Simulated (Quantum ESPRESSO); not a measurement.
# Angle-resolved view of monolayer Al2ZnS4, part 2 of 9

How far below the vacuum do the levels of monolayer Al2ZnS4 lie, and where along the normal do they sit?

Quantum ESPRESSO 7.5; DFT, PBEsol, plane waves, ultrasoft GBRV pseudopotentials, scalar-relativistic.

So far. Step 2 (The crystal that the slab is cut from): At this level the gap is 0.37 eV on the k-mesh of the self-consistent run, which can miss the band edges.

## 3. Relaxation

System of this step: Al2ZnS4. The cell holds 7 atoms: 4 S, 2 Al and 1 Zn. Cell: a = 3.685 Å, b = 3.685 Å, c = 23.997 Å, α = 90.0°, β = 90.0°, γ = 120.0°. It derives from Al2ZnS4. How the cell was made: sheets cut from a layered crystal; 1 sheet. Regions: L1, 1 atom (1 S); L2, 1 atom (1 Al); L3, 1 atom (1 S); in, 2 atoms (1 Al and 1 S); rest, 2 atoms (1 Zn and 1 S). Vacuum lies along c.

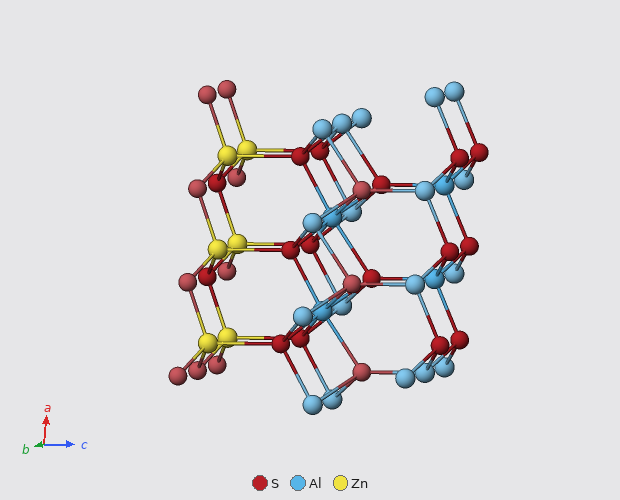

The cell of this step (sulfur red, aluminium blue, zinc yellow). 2×1×1 cells are drawn. Some periodic images of atoms are drawn too.

The cut or typed positions aren't at rest, and spectra shift with geometry, so the relaxation comes first. A dipole correction cancels the field between unlike faces. A dispersion term is on.

relax.in

```
&control
  calculation = 'relax'
  prefix = 'pes'
  outdir = './tmp'
  pseudo_dir = './pp'
  tprnfor = .true.
  nstep = 45
  forc_conv_thr = 0.00117
  tefield = .true.
  dipfield = .true.
/
&system
  ibrav = 0
  nat = 7
  ntyp = 3
  ecutwfc = 40.0
  ecutrho = 200.0
  occupations = 'smearing'
  nbnd = 33
  smearing = 'fd'
  degauss = 0.00147
  vdw_corr = 'dft-d3'
  dftd3_version = 4
  edir = 3
  emaxpos = 0.98
  eopreg = 0.04
  eamp = 0.0
/
&electrons
  conv_thr = 4.2e-08
  mixing_beta = 0.3
  electron_maxstep = 120
  mixing_mode = 'local-TF'
/
&ions
/
ATOMIC_SPECIES
S 32.0600 s_pbesol_v1.4.uspp.F.UPF
Al 26.9815 al_pbesol_v1.uspp.F.UPF
Zn 65.3800 zn_pbesol_v1.uspp.F.UPF
CELL_PARAMETERS angstrom
 3.684873572 0.000000000 0.000000000
 -1.842436786 3.191194123 0.000000000
 0.000000000 0.000000000 23.997146633
ATOMIC_POSITIONS crystal
S 0.000000000 0.000000000 0.687462842
Al 0.666666667 0.333333333 0.650404076
S 0.666666667 0.333333333 0.556653603
Al 0.333333333 0.666666667 0.498210546
S 0.000000000 0.000000000 0.450759744
Zn 0.000000000 0.000000000 0.342726013
S 0.666666667 0.333333333 0.312537158
K_POINTS automatic
6 6 1 0 0 0
```

The run is started by

```
$ OMP_NUM_THREADS=1 mpirun -n 4 pw.x -nk 4 -in relax.in > relax.out
```

The log of the run:

```text
[banner, memory and clock lines left out]
Program PWSCF v.7.5 starts

          URL

     Presently no symmetry can be used with electric field

     G-vector sticks info

     bravais-lattice index     =            0
     lattice parameter (alat)  =       6.9634  a.u.
     unit-cell volume          =    1904.2853 (a.u.)^3
     number of atoms/cell      =            7
     number of atomic types    =            3
     number of electrons       =        50.00
     number of Kohn-Sham states=           33
     kinetic-energy cutoff     =      40.0000  Ry
     charge density cutoff     =     200.0000  Ry
     scf convergence threshold =      4.2E-08
     mixing beta               =       0.3000
     number of iterations used =            8  local-TF  mixing
     energy convergence thresh.=      1.0E-04
     force convergence thresh. =      1.2E-03
     Exchange-correlation= SLA  PW   PSX  PSC
                           (   1   4  10   8   0   0   0)
     nstep                     =           45

     celldm(1)=   6.963402  celldm(2)=   0.000000  celldm(3)=   0.000000
     celldm(4)=   0.000000  celldm(5)=   0.000000  celldm(6)=   0.000000

     crystal axes: (cart. coord. in units of alat)
               a(1) = (   1.000000   0.000000   0.000000 )
               a(2) = (  -0.500000   0.866025   0.000000 )
               a(3) = (   0.000000   0.000000   6.512339 )

     reciprocal axes: (cart. coord. in units 2 pi/alat)
               b(1) = (  1.000000  0.577350 -0.000000 )
               b(2) = (  0.000000  1.154701  0.000000 )
               b(3) = (  0.000000 -0.000000  0.153555 )

     PseudoPot. # 1 for S  read from file:
     ./pp/s_pbesol_v1.4.uspp.F.UPF
     Pseudo is Ultrasoft + core correction, Zval =  6.0
     Generated by new atomic code, or converted to UPF format
     Using radial grid of  907 points,  6 beta functions with:
                l(1) =   0
                l(2) =   0
                l(3) =   1
                l(4) =   1
                l(5) =   2
                l(6) =   2
     Q(r) pseudized with  8 coefficients,  rinner =    1.300   1.300   1.300
                                                       1.300   1.300

     PseudoPot. # 2 for Al read from file:
     ./pp/al_pbesol_v1.uspp.F.UPF
     Pseudo is Ultrasoft + core correction, Zval =  3.0
     Generated by new atomic code, or converted to UPF format
     Using radial grid of  893 points,  3 beta functions with:
                l(1) =   0
                l(2) =   1
                l(3) =   2
     Q(r) pseudized with  8 coefficients,  rinner =    0.900   0.900   0.900
                                                       0.900   0.900

     PseudoPot. # 3 for Zn read from file:
     ./pp/zn_pbesol_v1.uspp.F.UPF
     Pseudo is Ultrasoft, Zval = 20.0
     Generated by new atomic code, or converted to UPF format
     Using radial grid of  943 points,  6 beta functions with:
                l(1) =   0
                l(2) =   0
                l(3) =   1
                l(4) =   1
                l(5) =   2
                l(6) =   2
     Q(r) pseudized with  8 coefficients,  rinner =    1.100   1.100   1.100
                                                       1.100   1.100

     atomic species   valence    mass     pseudopotential
     S                 6.00    32.06000     S ( 1.00)
     Al                3.00    26.98150     Al( 1.00)
     Zn               20.00    65.38000     Zn( 1.00)

     No symmetry found

   Cartesian axes

     site n.     atom                  positions (alat units)
         1        S      tau(   1) = (   0.0000000   0.0000000   4.4769912  )
         2        Al     tau(   2) = (   0.5000000   0.2886751   4.2356520  )
         3        S      tau(   3) = (   0.5000000   0.2886751   3.6251171  )
         4        Al     tau(   4) = (  -0.0000000   0.5773503   3.2445161  )
         5        S      tau(   5) = (   0.0000000   0.0000000   2.9355004  )
         6        Zn     tau(   6) = (   0.0000000   0.0000000   2.2319481  )
         7        S      tau(   7) = (   0.5000000   0.2886751   2.0353480  )

     DFT-D3 Dispersion Correction (3-body terms):
       Reference C6 values for interpolation:

         atom   Coordination number   C6
         Al         0.000          1081.08
         Al         0.965           875.51
         Al         1.931           513.50
         Al         2.915           307.19
         S          0.000           268.01
         S          0.995           261.99
         S          1.990           251.62
         Zn         0.000           681.04
         Zn         1.942           306.91

       Values used:

         atom   Coordination number  R0_AB[au]  C6      C8
         S          3.087            3.128    251.62  12327.26
         Al         4.320            3.789    307.19  29441.30
         S          3.964            3.128    251.62  12327.25
         Al         5.904            3.789    307.19  29441.29
         S          3.967            3.128    251.62  12327.25
         Zn         3.999            3.053    306.91  23930.67
         S          3.082            3.128    251.62  12327.26

         Molecular C6 ( Ry / a.u.^6 ) =     13391.37

     number of k points=    20  Fermi-Dirac smearing, width (Ry)=  0.0015
                       cart. coord. in units 2pi/alat
        k(    1) = (   0.0000000   0.0000000   0.0000000), wk =   0.0555556
        k(    2) = (   0.0000000   0.1924501   0.0000000), wk =   0.1111111
        k(    3) = (   0.0000000   0.3849002   0.0000000), wk =   0.1111111
        k(    4) = (   0.0000000  -0.5773503   0.0000000), wk =   0.0555556
        k(    5) = (   0.1666667   0.0962250   0.0000000), wk =   0.1111111
        k(    6) = (   0.1666667   0.2886751   0.0000000), wk =   0.1111111
        k(    7) = (   0.1666667   0.4811252   0.0000000), wk =   0.1111111
        k(    8) = (   0.1666667  -0.4811252   0.0000000), wk =   0.1111111
        k(    9) = (   0.1666667  -0.2886751   0.0000000), wk =   0.1111111
        k(   10) = (   0.1666667  -0.0962250   0.0000000), wk =   0.1111111
        k(   11) = (   0.3333333   0.1924501   0.0000000), wk =   0.1111111
        k(   12) = (   0.3333333   0.3849002   0.0000000), wk =   0.1111111
        k(   13) = (   0.3333333   0.5773503   0.0000000), wk =   0.1111111
        k(   14) = (   0.3333333  -0.3849002   0.0000000), wk =   0.1111111
        k(   15) = (   0.3333333  -0.1924501   0.0000000), wk =   0.1111111
        k(   16) = (   0.3333333   0.0000000   0.0000000), wk =   0.1111111
[...]
atom    1 type  1   force =     0.00000005   -0.00000009    0.00074138
     atom    2 type  2   force =    -0.00000006    0.00000008   -0.00356608
     atom    3 type  1   force =    -0.00000002   -0.00000003    0.00092811
     atom    4 type  2   force =     0.00000007    0.00000005   -0.00425811
     atom    5 type  1   force =    -0.00000010   -0.00000002    0.00284648
     atom    6 type  3   force =    -0.00000084    0.00000051    0.00392575
     atom    7 type  1   force =     0.00000090   -0.00000051   -0.00061753

     Total force =     0.007494     Total SCF correction =     0.000052
     Energy error            =      8.5E-05 Ry
     Gradient error          =      4.3E-03 Ry/Bohr

     number of scf cycles    =  11
     number of bfgs steps    =  10

     energy             old  =    -571.1646212264 Ry
     energy             new  =    -571.1647066224 Ry

     CASE: energy            _new < energy            _old

     new trust radius        =       0.0346090771 bohr
     new conv_thr            =       0.0000000004 Ry

ATOMIC_POSITIONS (crystal)
S                0.0000003104       -0.0000001221        0.6853948490
Al               0.6666669865        0.3333330490        0.6477282448
S                0.6666668631        0.3333331769        0.5559618370
Al               0.3333332654        0.6666664084        0.4975529788
S                0.0000001339       -0.0000001012        0.4513232820
Zn              -0.0000002446        0.0000002690        0.3427953675
S                0.6666660192        0.3333339860        0.3179974229

     XML data file
     NEW-OLD atomic charge density approx. for the potential

[...]
per-process dynamical memory:   117.1 Mb

     Self-consistent Calculation

[...]
total energy              =    -571.16480422 Ry
     estimated scf accuracy    <       0.00000011 Ry

     iteration #  9     ecut=    40.00 Ry     beta= 0.30
     Davidson diagonalization with overlap
     ethr =  2.30E-10,  avg # of iterations =  2.0

     negative rho (up, down):  4.226E-04 0.000E+00

     Adding external electric field

     Computed dipole along edir(3) :
        Dipole                0.3938 Ry au,          1.0009 Debye
        Dipole field          0.0026 Ry au,

        Potential amp.       -0.2263 Ry
        Total length         43.5341 bohr

     total energy              =    -571.16480422 Ry
     estimated scf accuracy    <       0.00000009 Ry

     iteration # 10     ecut=    40.00 Ry     beta= 0.30
     Davidson diagonalization with overlap
     ethr =  1.88E-10,  avg # of iterations =  1.1

     negative rho (up, down):  4.140E-04 0.000E+00

     Adding external electric field

     Computed dipole along edir(3) :
        Dipole                0.3938 Ry au,          1.0009 Debye
        Dipole field          0.0026 Ry au,

        Potential amp.       -0.2263 Ry
        Total length         43.5341 bohr

     total energy              =    -571.16480423 Ry
     estimated scf accuracy    <       0.00000007 Ry

     iteration # 11     ecut=    40.00 Ry     beta= 0.30
     Davidson diagonalization with overlap
     ethr =  1.39E-10,  avg # of iterations =  1.7

     negative rho (up, down):  4.112E-04 0.000E+00

     Adding external electric field

     Computed dipole along edir(3) :
        Dipole                0.3937 Ry au,          1.0007 Debye
        Dipole field          0.0026 Ry au,

        Potential amp.       -0.2262 Ry
        Total length         43.5341 bohr

     total energy              =    -571.16480424 Ry
     estimated scf accuracy    <       0.00000003 Ry

     iteration # 12     ecut=    40.00 Ry     beta= 0.30
     Davidson diagonalization with overlap
     ethr =  5.81E-11,  avg # of iterations =  1.3

     negative rho (up, down):  4.091E-04 0.000E+00

     Adding external electric field

     Computed dipole along edir(3) :
        Dipole                0.3937 Ry au,          1.0006 Debye
        Dipole field          0.0026 Ry au,

        Potential amp.       -0.2262 Ry
        Total length         43.5341 bohr

     total energy              =    -571.16480424 Ry
     estimated scf accuracy    <       0.00000002 Ry

     iteration # 13     ecut=    40.00 Ry     beta= 0.30
     Davidson diagonalization with overlap
     ethr =  3.97E-11,  avg # of iterations =  2.0

     negative rho (up, down):  4.092E-04 0.000E+00

     Adding external electric field

     Computed dipole along edir(3) :
        Dipole                0.3937 Ry au,          1.0006 Debye
        Dipole field          0.0026 Ry au,

        Potential amp.       -0.2262 Ry
        Total length         43.5341 bohr

     total energy              =    -571.16480424 Ry
     estimated scf accuracy    <          9.6E-10 Ry

     iteration # 14     ecut=    40.00 Ry     beta= 0.30
     Davidson diagonalization with overlap
     ethr =  1.92E-12,  avg # of iterations =  4.0

     negative rho (up, down):  4.093E-04 0.000E+00

     Adding external electric field

     Computed dipole along edir(3) :
        Dipole                0.3937 Ry au,          1.0006 Debye
        Dipole field          0.0026 Ry au,

        Potential amp.       -0.2262 Ry
        Total length         43.5341 bohr

     total energy              =    -571.16480424 Ry
     estimated scf accuracy    <          9.1E-10 Ry

     iteration # 15     ecut=    40.00 Ry     beta= 0.30
     Davidson diagonalization with overlap
     ethr =  1.83E-12,  avg # of iterations =  1.0

     negative rho (up, down):  4.083E-04 0.000E+00

     Adding external electric field

     Computed dipole along edir(3) :
        Dipole                0.3936 Ry au,          1.0005 Debye
        Dipole field          0.0026 Ry au,

        Potential amp.       -0.2262 Ry
        Total length         43.5341 bohr

     total energy              =    -571.16480424 Ry
     estimated scf accuracy    <          5.5E-10 Ry

     iteration # 16     ecut=    40.00 Ry     beta= 0.30
     Davidson diagonalization with overlap
     ethr =  1.09E-12,  avg # of iterations =  1.1

     negative rho (up, down):  4.057E-04 0.000E+00

     Adding external electric field

     Computed dipole along edir(3) :
        Dipole                0.3937 Ry au,          1.0006 Debye
        Dipole field          0.0026 Ry au,

        Potential amp.       -0.2262 Ry
        Total length         43.5341 bohr

     End of self-consistent calculation

          k = 0.0000 0.0000 0.0000 (  8005 PWs)   bands (ev):

[...]
k = 0.0000 0.1925 0.0000 (  8046 PWs)   bands (ev):

[...]
5.1220

          k = 0.0000 0.3849 0.0000 (  8128 PWs)   bands (ev):

[...]
5.7289

          k = 0.0000-0.5774 0.0000 (  8148 PWs)   bands (ev):

[...]
5.5627

          k = 0.1667 0.0962 0.0000 (  8046 PWs)   bands (ev):

[...]
5.1220

          k = 0.1667 0.2887 0.0000 (  8147 PWs)   bands (ev):

[...]
5.3787

          k = 0.1667 0.4811 0.0000 (  8165 PWs)   bands (ev):

[...]
6.0964

          k = 0.1667-0.4811 0.0000 (  8165 PWs)   bands (ev):

  -123.8290 -78.1740 -78.1444 -78.1443 -14.0338 -13.3325 -12.4176 -10.8999
    -7.5027  -6.5920  -5.5483  -5.4716  -5.4262  -5.3085  -5.2112  -5.0946
    -4.9621  -4.6107  -3.9099  -3.6171  -3.2282  -2.5151  -1.8300  -1.3012
     0.1374   1.8113   2.6599   2.9953   4.0562   4.6186   5.4326   5.8338
     6.0964

          k = 0.1667-0.2887 0.0000 (  8147 PWs)   bands (ev):

  -123.8290 -78.1740 -78.1444 -78.1443 -14.5322 -13.8215 -12.5649 -11.2492
    -6.8244  -5.7580  -5.6765  -5.5580  -5.2403  -5.1940  -5.1046  -4.9982
    -4.5018  -4.2373  -3.7400  -2.7418  -2.4232  -2.2384  -1.5286  -0.4858
    -0.0061   2.4315   2.9846   3.1135   3.6130   4.6238   4.8756   5.2675
     5.3787

          k = 0.1667-0.0962 0.0000 (  8046 PWs)   bands (ev):

  -123.8290 -78.1740 -78.1443
[key lines of the parts left out:]
the Fermi energy is     0.9288 ev
convergence has been achieved in  15 iterations
```

Elapsed: 8.9 min, on 4 MPI ranks of Intel Xeon Platinum 8488C (Sapphire Rapids), shared host; 35 min of CPU time.

Relaxation path:

| step | energy less that of the first step (eV) | largest force (eV/Å) |
| --- | --- | --- |
| 1 | 0.0000 | 0.5805 |
| 2 | -0.0134 | 0.3849 |
| 3 | -0.0251 | 0.3406 |
| 4 | -0.0330 | 0.2404 |
| 5 | -0.0368 | 0.2260 |
| 6 | -0.0402 | 0.1357 |
| 7 | -0.0422 | 0.0953 |
| 8 | -0.0428 | 0.1078 |
| 9 | -0.0437 | 0.1133 |
| 10 | -0.0447 | 0.1118 |
| 11 | -0.0459 | 0.1095 |
| 12 | -0.0472 | 0.1328 |
| 13 | -0.0485 | 0.1165 |
| 14 | -0.0496 | 0.0758 |
| 15 | -0.0501 | 0.0573 |
| 16 | -0.0502 | 0.0263 |

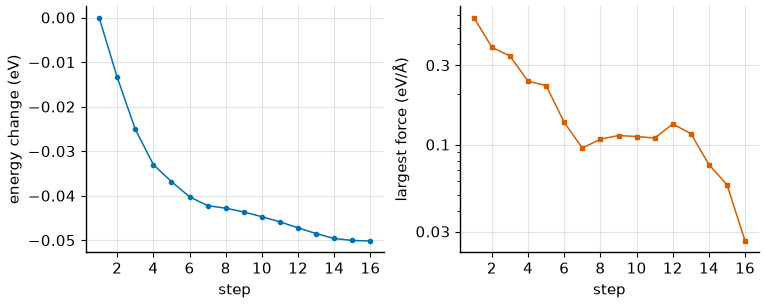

Energy and largest force along the relaxation.

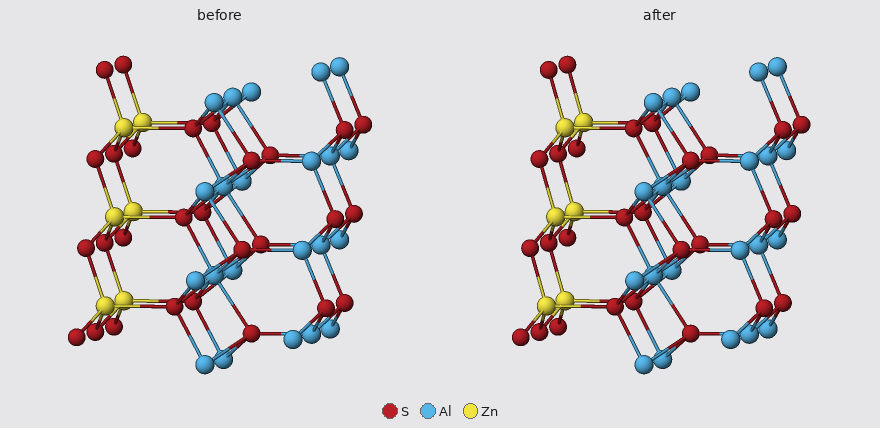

Before and after, at one scale.

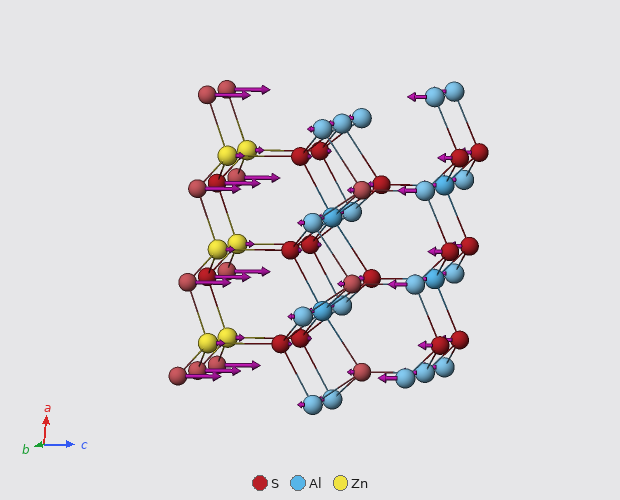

Displacements in the relaxation, exaggerated; the longest in the cell stands for 0.15 Å. 2×1×1 cells are drawn. Some periodic images of atoms are drawn too.

The atoms that moved most (Å):

| atom | dx | dy | dz | length |
| --- | --- | --- | --- | --- |
| S7 | 0.000 | 0.000 | 0.153 | 0.153 |
| Al2 | 0.000 | 0.000 | -0.084 | 0.084 |
| S1 | 0.000 | 0.000 | -0.064 | 0.064 |
| Zn6 | 0.000 | 0.000 | 0.039 | 0.039 |
| S3 | 0.000 | 0.000 | -0.032 | 0.032 |
| Al4 | 0.000 | 0.000 | -0.031 | 0.031 |
| S5 | 0.000 | 0.000 | 0.019 | 0.019 |

This step gave:

```yaml
free_energy: -7771.0960 eV
fermi_energy: 0.9197 eV
```

The relaxation ends 7.2 meV an atom lower, with a largest force of 0.026 eV/Å.

(Part 2 of 9 ends here.)

[Logs are printed without paths, hosts, clocks, repeated set-up lines and the standing remarks that a program may print on its own settings, such as how far it seeks lower states.]

[Hosts, paths, dates, database ids (printed as entryN), source tags and the programs' standing remarks are cut or masked in the printed files.]

[Maps of the electrostatic potential energy from the unnamed code leave out the sawtooth potential of an applied field or a dipole correction, so their vacuum need not be flat; work functions include it.]
